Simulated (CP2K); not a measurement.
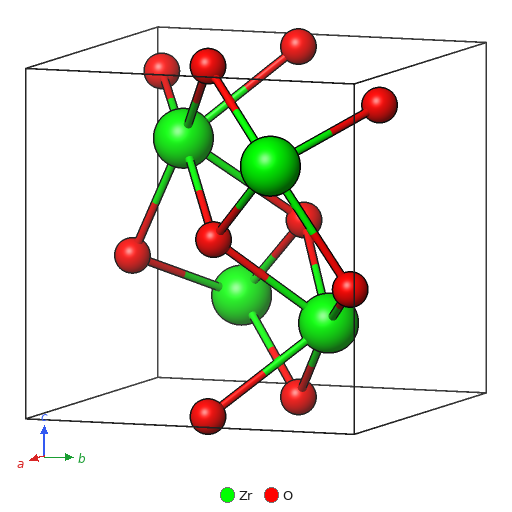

System: ZrO₂, space group Pca2_1 (No. 29). The picture shows the conventional cell.

Structure:
```yaml
crystal:
  lattice:
    - [5.26000, 0.00000, 0.00000]
    - [0.00000, 5.06800, 0.00000]
    - [0.00000, 0.00000, 5.07700]
  atoms:
    - { symbol: Zr, position: [0.53000, 0.73300, 0.25000] }
    - { symbol: Zr, position: [0.47000, 0.26700, 0.75000] }
    - { symbol: Zr, position: [0.03000, 0.26700, 0.25000] }
    - { symbol: Zr, position: [0.97000, 0.73300, 0.75000] }
    - { symbol: O, position: [0.72900, 0.46300, 0.50000] }
    - { symbol: O, position: [0.27100, 0.53700, 0.00000] }
    - { symbol: O, position: [0.22900, 0.53700, 0.50000] }
    - { symbol: O, position: [0.77100, 0.46300, 0.00000] }
    - { symbol: O, position: [0.86100, 0.93200, 0.39400] }
    - { symbol: O, position: [0.13900, 0.06800, 0.89400] }
    - { symbol: O, position: [0.36100, 0.06800, 0.39400] }
    - { symbol: O, position: [0.63900, 0.93200, 0.89400] }
```

Calculation (CP2K 2026.2): DFT in Gaussian orbitals with a plane-wave density, no spin polarisation; energies at scaled volumes of the given cell, shape and fractions fixed, counted from the fit's minimum, third-order Birch-Murnaghan fit. Level: PBE.

```
         setting                                                                                                                        value
          k mesh                                                                                                                        5×5×5
     occupations                                                                                                                  Fermi–Dirac
  smearing width                                                                                                                      0.05 eV
      potentials                                                                                                  GTH PBE with UZH TZVP basis
  density cutoff                                                                                                                      8163 eV
program settings  ngrids 4, basis sets Zr TZVP-MOLOPT-PBE-GTH-q12, basis sets O TZVP-MOLOPT-PBE-GTH-q6, cutoff ry 600 Ry, rel cutoff ry 60 Ry
```

Describe the result: the energy and pressure against volume. The volume takes the values 10.60, 10.83, 11.05, 11.28, 11.50, 11.73, 11.96 Å³/atom.

A third-order Birch–Murnaghan fit gives V0 = 11.67 Å³/atom, B0 = 232 GPa and B′ = 4.0. The energy is 82.40 meV/atom at volume 10.60 Å³/atom and 5.00 meV/atom at 11.96 Å³/atom; the lowest computed point is at volume 11.73 Å³/atom (0.20 meV/atom), in a single well. The pressure falls from 26.88 GPa at volume 10.60 Å³/atom to −5.28 GPa at 11.96 Å³/atom, and changes sign near 11.67 Å³/atom.

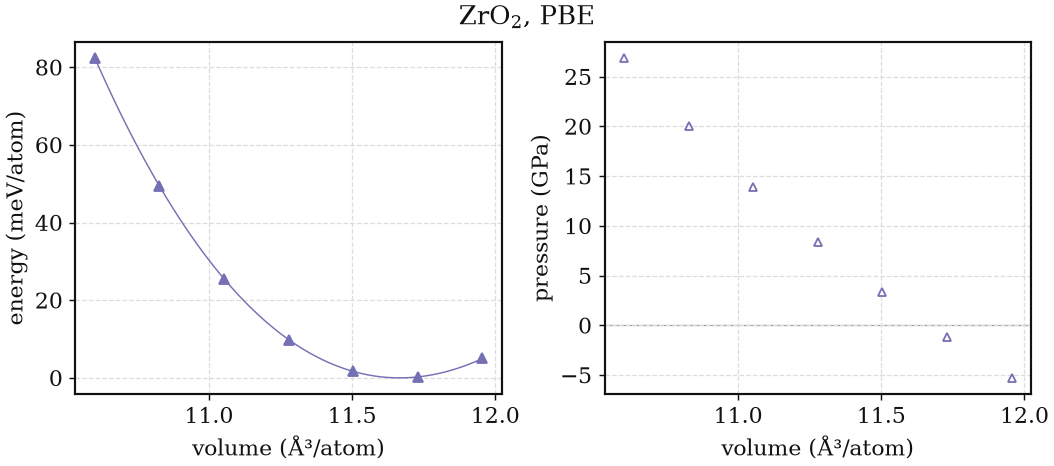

Keep in mind: shape and atomic fractions are frozen while scaling, which makes layered, chain and framework solids too stiff.

Cost: the PBE equation of state behind this (12 atoms in its input) took 3.9 min (wall time) on 8 threads of Intel Xeon 6975P-C (Granite Rapids). The host was shared, so the time is rough.
